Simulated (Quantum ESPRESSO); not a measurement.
# Bands by layer and vacuum level of monolayer T-SnSe2, part 3 of 6

Wanted: the bands by layer, the work function or ionisation potential, and valence spectra of monolayer T-SnSe2.

Quantum ESPRESSO 7.5; DFT, PBEsol, plane waves, ultrasoft GBRV pseudopotentials, scalar-relativistic (the session's first sound run).

So far, gap on the k-mesh (eV): step 3 (relaxing the atoms) 0.768.

## Step 4: Self-consistent run

The self-consistent run comes first.

Input file scf.in:

```
&control
  calculation = 'scf'
  prefix = 'pes'
  outdir = './tmp'
  pseudo_dir = './pp'
  tprnfor = .true.
/
&system
  ibrav = 0
  nat = 3
  ntyp = 2
  ecutwfc = 40.0
  ecutrho = 200.0
  occupations = 'smearing'
  nbnd = 21
  smearing = 'fd'
  degauss = 0.00147
/
&electrons
  conv_thr = 1.8e-08
  mixing_beta = 0.3
  electron_maxstep = 120
  mixing_mode = 'local-TF'
/
ATOMIC_SPECIES
Se 78.9710 se_pbesol_v1.uspp.F.UPF
Sn 118.7100 sn_pbesol_v1.4.uspp.F.UPF
CELL_PARAMETERS angstrom
 3.810999840 0.000000000 0.000000000
 -1.905499920 3.300421140 0.000000000
 0.000000000 0.000000000 18.055728380
ATOMIC_POSITIONS crystal
Se 0.333333330 0.666666670 0.587431920
Sn 0.000000000 0.000000000 0.500000000
Se 0.666666670 0.333333330 0.412568080
K_POINTS automatic
12 12 1 0 0 0
```

Started as:

```
OMP_NUM_THREADS=1 mpirun -n 4 pw.x -nk 4 -in scf.in > scf.out
```

The log of the run:

```text
[banner, memory and clock lines left out]
Program PWSCF v.7.5 starts

          URL

     Message from routine setup:
     using ibrav=0 with symmetry is DISCOURAGED, use correct ibrav instead

     G-vector sticks info

     bravais-lattice index     =            0
     lattice parameter (alat)  =       7.2017  a.u.
     unit-cell volume          =    1532.5685 (a.u.)^3
     number of atoms/cell      =            3
     number of atomic types    =            2
     number of electrons       =        26.00
     number of Kohn-Sham states=           21
     kinetic-energy cutoff     =      40.0000  Ry
     charge density cutoff     =     200.0000  Ry
     scf convergence threshold =      1.8E-08
     mixing beta               =       0.3000
     number of iterations used =            8  local-TF  mixing
     Exchange-correlation= SLA  PW   PSX  PSC
                           (   1   4  10   8   0   0   0)

     celldm(1)=   7.201746  celldm(2)=   0.000000  celldm(3)=   0.000000
     celldm(4)=   0.000000  celldm(5)=   0.000000  celldm(6)=   0.000000

     crystal axes: (cart. coord. in units of alat)
               a(1) = (   1.000000   0.000000   0.000000 )
               a(2) = (  -0.500000   0.866025   0.000000 )
               a(3) = (   0.000000   0.000000   4.737793 )

     reciprocal axes: (cart. coord. in units 2 pi/alat)
               b(1) = (  1.000000  0.577351 -0.000000 )
               b(2) = (  0.000000  1.154701  0.000000 )
               b(3) = (  0.000000 -0.000000  0.211069 )

     PseudoPot. # 1 for Se read from file:
     ./pp/se_pbesol_v1.uspp.F.UPF
     Pseudo is Ultrasoft + core correction, Zval =  6.0
     Generated by new atomic code, or converted to UPF format
     Using radial grid of  877 points,  6 beta functions with:
                l(1) =   0
                l(2) =   0
                l(3) =   1
                l(4) =   1
                l(5) =   2
                l(6) =   2
     Q(r) pseudized with  8 coefficients,  rinner =    1.300   1.300   1.300
                                                       1.300   1.300

     PseudoPot. # 2 for Sn read from file:
     ./pp/sn_pbesol_v1.4.uspp.F.UPF
     Pseudo is Ultrasoft + core correction, Zval = 14.0
     Generated by new atomic code, or converted to UPF format
     Using radial grid of  891 points,  6 beta functions with:
                l(1) =   0
                l(2) =   0
                l(3) =   1
                l(4) =   1
                l(5) =   2
                l(6) =   2
     Q(r) pseudized with  8 coefficients,  rinner =    1.350   1.350   1.350
                                                       1.350   1.350

     atomic species   valence    mass     pseudopotential
     Se                6.00    78.97100     Se( 1.00)
     Sn               14.00   118.71000     Sn( 1.00)

     12 Sym. Ops., with inversion, found

   Cartesian axes

     site n.     atom                  positions (alat units)
         1        Se     tau(   1) = (  -0.0000000   0.5773500   2.7831308  )
         2        Sn     tau(   2) = (   0.0000000   0.0000000   2.3688965  )
         3        Se     tau(   3) = (   0.5000000   0.2886750   1.9546622  )

     number of k points=    19  Fermi-Dirac smearing, width (Ry)=  0.0015
                       cart. coord. in units 2pi/alat
        k(    1) = (   0.0000000   0.0000000   0.0000000), wk =   0.0138889
        k(    2) = (   0.0000000   0.0962251   0.0000000), wk =   0.0833333
        k(    3) = (   0.0000000   0.1924502   0.0000000), wk =   0.0833333
        k(    4) = (   0.0000000   0.2886753   0.0000000), wk =   0.0833333
        k(    5) = (   0.0000000   0.3849004   0.0000000), wk =   0.0833333
        k(    6) = (   0.0000000   0.4811254   0.0000000), wk =   0.0833333
        k(    7) = (   0.0000000  -0.5773505   0.0000000), wk =   0.0416667
        k(    8) = (   0.0833333   0.1443376   0.0000000), wk =   0.0833333
        k(    9) = (   0.0833333   0.2405627   0.0000000), wk =   0.1666667
        k(   10) = (   0.0833333   0.3367878   0.0000000), wk =   0.1666667
        k(   11) = (   0.0833333   0.4330129   0.0000000), wk =   0.1666667
        k(   12) = (   0.0833333   0.5292380   0.0000000), wk =   0.1666667
        k(   13) = (   0.1666667   0.2886753   0.0000000), wk =   0.0833333
        k(   14) = (   0.1666667   0.3849004   0.0000000), wk =   0.1666667
        k(   15) = (   0.1666667   0.4811254   0.0000000), wk =   0.1666667
        k(   16) = (   0.1666667   0.5773505   0.0000000), wk =   0.0833333
        k(   17) = (   0.2500000   0.4330129   0.0000000), wk =   0.0833333
        k(   18) = (   0.2500000   0.5292380   0.0000000), wk =   0.1666667
        k(   19) = (   0.3333333   0.5773505   0.0000000), wk =   0.0277778

     Dense  grid:    73125 G-vectors     FFT dimensions: (  36,  36, 160)

     Smooth grid:    52511 G-vectors     FFT dimensions: (  30,  30, 144)

     Initial potential from superposition of free atoms

     starting charge      24.9998, renormalised to      26.0000

     negative rho (up, down):  2.187E-04 0.000E+00
     Starting wfcs are   17 randomized atomic wfcs +    4 random wfcs

     per-process dynamical memory:    62.1 Mb

     Self-consistent Calculation

     iteration #  1     ecut=    40.00 Ry     beta= 0.30
     Davidson diagonalization with overlap
     ethr =  1.00E-02,  avg # of iterations =  9.4

     negative rho (up, down):  1.281E-04 0.000E+00

     total energy              =    -245.70892412 Ry
     estimated scf accuracy    <       0.46994280 Ry

     iteration #  2     ecut=    40.00 Ry     beta= 0.30
     Davidson diagonalization with overlap
     ethr =  1.81E-03,  avg # of iterations =  1.1

     negative rho (up, down):  1.444E-04 0.000E+00

     total energy              =    -245.51692150 Ry
     estimated scf accuracy    <       0.30423748 Ry

     iteration #  3     ecut=    40.00 Ry     beta= 0.30
     Davidson diagonalization with overlap
     ethr =  1.17E-03,  avg # of iterations =  2.3

     negative rho (up, down):  1.226E-04 0.000E+00

     total energy              =    -245.58835364 Ry
     estimated scf accuracy    <       0.00762513 Ry

     iteration #  4     ecut=    40.00 Ry     beta= 0.30
     Davidson diagonalization with overlap
     ethr =  2.93E-05,  avg # of iterations =  8.4

     negative rho (up, down):  2.480E-04 0.000E+00

     total energy              =    -245.58751473 Ry
     estimated scf accuracy    <       0.00354014 Ry

     iteration #  5     ecut=    40.00 Ry     beta= 0.30
     Davidson diagonalization with overlap
     ethr =  1.36E-05,  avg # of iterations =  2.2

     negative rho (up, down):  2.705E-04 0.000E+00

     total energy              =    -245.58703811 Ry
     estimated scf accuracy    <       0.00160976 Ry

     iteration #  6     ecut=    40.00 Ry     beta= 0.30
     Davidson diagonalization with overlap
     ethr =  6.19E-06,  avg # of iterations =  2.2

     negative rho (up, down):  3.653E-04 0.000E+00

     total energy              =    -245.58743265 Ry
     estimated scf accuracy    <       0.00002288 Ry

     iteration #  7     ecut=    40.00 Ry     beta= 0.30
     Davidson diagonalization with overlap
     ethr =  8.80E-08,  avg # of iterations =  6.3

     negative rho (up, down):  3.922E-04 0.000E+00

     total energy              =    -245.58746514 Ry
     estimated scf accuracy    <       0.00001028 Ry

     iteration #  8     ecut=    40.00 Ry     beta= 0.30
     Davidson diagonalization with overlap
     ethr =  3.95E-08,  avg # of iterations =  2.4

     negative rho (up, down):  4.269E-04 0.000E+00

     total energy              =    -245.58746441 Ry
     estimated scf accuracy    <       0.00000460 Ry

     iteration #  9     ecut=    40.00 Ry     beta= 0.30
     Davidson diagonalization with overlap
     ethr =  1.77E-08,  avg # of iterations =  2.2

     negative rho (up, down):  4.177E-04 0.000E+00

     total energy              =    -245.58746544 Ry
     estimated scf accuracy    <       0.00000079 Ry

     iteration # 10     ecut=    40.00 Ry     beta= 0.30
     Davidson diagonalization with overlap
     ethr =  3.05E-09,  avg # of iterations =  2.3

     negative rho (up, down):  3.652E-04 0.000E+00

     total energy              =    -245.58746524 Ry
     estimated scf accuracy    <       0.00000052 Ry

     iteration # 11     ecut=    40.00 Ry     beta= 0.30
     Davidson diagonalization with overlap
     ethr =  2.01E-09,  avg # of iterations =  2.8

     negative rho (up, down):  3.582E-04 0.000E+00

     total energy              =    -245.58746541 Ry
     estimated scf accuracy    <       0.00000003 Ry

     iteration # 12     ecut=    40.00 Ry     beta= 0.30
     Davidson diagonalization with overlap
     ethr =  1.30E-10,  avg # of iterations =  4.9

     negative rho (up, down):  3.317E-04 0.000E+00

     End of self-consistent calculation

          k = 0.0000 0.0000 0.0000 (  6591 PWs)   bands (ev):

   -22.8587 -22.8587 -22.8184 -22.8067 -22.8067 -15.4289 -14.0346  -7.4405
    -2.9288  -2.2703  -2.2703  -1.8637  -1.8637  -0.1649   1.2366   2.8166
     2.8166   3.7603   3.9987   4.8029   6.1374

          k = 0.0000 0.0962 0.0000 (  6561 PWs)   bands (ev):

   -22.8616 -22.8559 -22.8164 -22.8087 -22.8066 -15.3606 -13.9857  -7.4555
    -2.9524  -2.8747  -2.5163  -2.2472  -1.7923   0.2405   1.7014   2.6536
     2.9873   3.9197   4.0568   4.9623   5.9954

          k = 0.0000 0.1925 0.0000 (  6561 PWs)   bands (ev):

   -22.8703 -22.8489 -22.8150 -22.8091 -22.8055 -15.1604 -13.8504  -7.5401
    -4.0289  -3.0652  -2.9609  -2.7506  -1.7892   0.5051   2.0447   3.1651
     3.3888   4.1607   4.3330   5.2918   5.5361

          k = 0.0000 0.2887 0.0000 (  6505 PWs)   bands (ev):

   -22.8835 -22.8414 -22.8208 -22.8019 -22.8007 -14.8449 -13.6646  -7.7967
    -4.9867  -3.7302  -3.4053  -2.6338  -1.8820   0.0718   2.3035   3.7097
     3.7735   4.3889   4.8851   5.1325   5.8052

          k = 0.0000 0.3849 0.0000 (  6534 PWs)   bands (ev):

   -22.8976 -22.8368 -22.8263 -22.7954 -22.7917 -14.4518 -13.4926  -8.2528
    -5.6837  -4.0961  -3.7655  -2.5288  -2.0015  -0.4907   2.3742   3.6048
     3.9740   4.5080   5.1584   5.6722   6.2583

          k = 0.0000 0.4811 0.0000 (  6556 PWs)   bands (ev):

   -22.9081 -22.8351 -22.8301 -22.7888 -22.7850 -14.0603 -13.4170  -8.7037
    -6.1344  -4.1640  -3.9965  -2.5044  -2.0933  -0.8856   2.3055   3.5170
     4.0269   4.1009   5.9005   6.4417   6.9900

          k = 0.0000-0.5774 0.0000 (  6560 PWs)   bands (ev):

   -22.9120 -22.8348 -22.8314 -22.7861 -22.7825 -13.8559 -13.4364  -8.8893
    -6.2975  -4.1429  -4.0758  -2.5211  -2.1270  -1.0189   2.2616   3.6341
     3.7709   4.0313   6.8291   6.8892   7.1209

          k = 0.0833 0.1443 0.0000 (  6573 PWs)   bands (ev):

   -22.8668 -22.8518 -22.8129 -22.8119 -22.8056 -15.2263 -13.8935  -7.5046
    -3.5415  -3.3766  -2.8581  -2.2147  -2.0371   0.5554   2.2406   2.5638
     3.3778   4.1690   4.1790   5.2321   5.6445

          k = 0.0833 0.2406 0.0000 (  6546 PWs)   bands (ev):

[...]
3.7117   4.4245   4.6365   5.2861   5.6791

          k = 0.0833 0.3368 0.0000 (  6542 PWs)   bands (ev):

[...]
3.8196   4.6164   5.0826   5.4381   6.0647

          k = 0.0833 0.4330 0.0000 (  6552 PWs)   bands (ev):

[...]
3.8795   4.4327   5.5881   6.1314   6.6506

          k = 0.0833 0.5292 0.0000 (  6544 PWs)   bands (ev):

[...]
3.8305   4.0527   6.4331   6.9376   7.4106

          k = 0.1667 0.2887 0.0000 (  6539 PWs)   bands (ev):

[...]
3.8379   4.7740   5.0267   5.5200   5.8835

          k = 0.1667 0.3849 0.0000 (  6532 PWs)   bands (ev):

[...]
4.0910   4.8686   5.4940   5.9386   6.2243

          k = 0.1667 0.4811 0.0000 (  6561 PWs)   bands (ev):

[...]
4.0889   4.6472   6.1720   6.6901   7.1198

          k = 0.1667 0.5774 0.0000 (  6560 PWs)   bands (ev):

   -22.8995 -22.8474 -22.8237 -22.7929 -22.7838 -13.7283 -13.3980  -8.9232
    -6.0609  -4.9552  -4.3997  -2.6878  -2.4848  -0.2007   3.3400   3.4925
     3.9713   4.5089   7.0318   7.0611   7.3135

          k = 0.2500 0.4330 0.0000 (  6537 PWs)   bands (ev):

   -22.8901 -22.8532 -22.8178 -22.8031 -22.7834 -13.9428 -13.3527  -8.7123
    -5.7472  -5.2107  -4.3098  -3.0342  -2.2971   0.1974   3.0148   3.8335
     4.4670   5.6242   5.6706   6.1833   6.6873

          k = 0.2500 0.5292 0.0000 (  6565 PWs)   bands (ev):

   -22.8875 -22.8594 -22.8156 -22.8004 -22.7846 -13.6537 -13.3725  -8.9444
    -5.7851  -5.3679  -4.7496  -2.8457  -2.4642   0.0740   3.2764   3.6739
     4.6225   5.5151   6.6967   6.8422   7.1380

          k = 0.3333 0.5774 0.0000 (  6561 PWs)   bands (ev):

   -22.8739 -22.8739 -22.8070 -22.8070 -22.7858 -13.4610 -13.4610  -9.0153
    -5.5356  -5.5356  -5.1510  -2.6551  -2.6551   0.0802   3.5065   3.5065
     4.8858   6.3176   6.9252   6.9252   7.0225

     the Fermi energy is    -1.3902 ev

!    total energy              =    -245.58746549 Ry
     estimated scf accuracy    <       0.00000002 Ry
     smearing contrib. (-TS)   =      -0.00000000 Ry
     internal energy E=F+TS    =    -245.58746549 Ry

     The total energy is F=E-TS. E is the sum of the following terms:
     one-electron contribution =    -696.80102144 Ry
     hartree contribution      =     355.52110685 Ry
     xc contribution           =    -101.41100108 Ry
     ewald contribution        =     197.10345018 Ry

     convergence has been achieved in  12 iterations

     negative rho (up, down):  3.317E-04 0.000E+00

     Forces acting on atoms (cartesian axes, Ry/au):

     atom    1 type  1   force =     0.00000000    0.00000000    0.00228196
     atom    2 type  2   force =     0.00000000    0.00000000    0.00000000
     atom    3 type  1   force =    -0.00000000   -0.00000000   -0.00228196

     Total force =     0.003227     Total SCF correction =     0.000059

     XML data file, charge density, pseudopotentials, collected wavefunctions

                                        0.00s GPU  (     292 calls)
```

The job ended after 19 s (4 MPI ranks of AMD EPYC 7R43, shared host; 73 s of CPU time).

Numbers from this step:

```yaml
free_energy: -3341.3877 eV
fermi_energy: -1.390 eV
gap_on_the_k_mesh: 0.7703 eV
```

## Step 5: Planar potential and vacuum level

pp.x writes the bare plus Hartree potential and average.x takes its planar mean, whose flat part in the vacuum is the vacuum level.

Input file pp.in:

```
&inputpp
  prefix = 'pes'
  outdir = './tmp'
  filplot = 'v.dat'
  plot_num = 11
/
```

Input file average.in:

```
1
v.dat
1.0
400
3
3.779
```

Started as:

```
OMP_NUM_THREADS=1 pp.x -in pp.in > pp.out
OMP_NUM_THREADS=1 average.x < average.in > average.out
```

The log of the run:

```text
[banner, memory and clock lines left out]
Program POST-PROC v.7.5 starts

          URL

     ./tmp/pes.save/

     IMPORTANT: XC functional enforced from input :
     Exchange-correlation= PBESOL
                           (   1   4  10   8   0   0   0)
     Any further DFT definition will be discarded
     Please, verify this is what you really want

     G-vector sticks info

     negative rho (up, down):  3.317E-04 0.000E+00

     Calling punch_plot, plot_num =  11
     Writing data to file  v.dat
     Message from routine chdens:
     namelist plot not found or invalid, exiting
```

Run time: 3.7 s. Hardware: 1 MPI rank.

Numbers from this step:

```
ionisation potential, upper face                                    : 6.026 eV
upper vacuum level less the lowest empty level (Kohn–Sham affinity) : 5.256 eV
ionisation potential, lower face                                    : 6.026 eV
```

From the valence-band maximum. The planar mean, electrostatic potential by z:

```tsv
z (Å)	planar mean, electrostatic potential (eV)
0	6.03
2	6.03
4	6.02
6	5.47
8	-5.09
10	-4.54
12	5.37
14	6.02
16	6.03
18	6.03
```

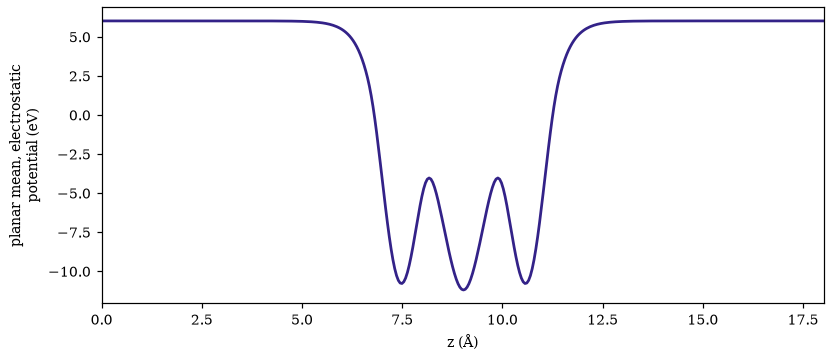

Planar mean, electrostatic potential, plotted against z.

(Continued in part 4 of 6.)

[Logs are printed without paths, hosts, clocks, repeated set-up lines and the standing remarks that a program may print on its own settings, such as how far it seeks lower states.]

[Hosts, paths, dates, database ids (printed as entryN), source tags and the programs' standing remarks are cut or masked in the printed files.]

[Maps of the electrostatic potential energy from the unnamed code leave out the sawtooth potential of an applied field or a dipole correction, so their vacuum need not be flat; work functions include it.]
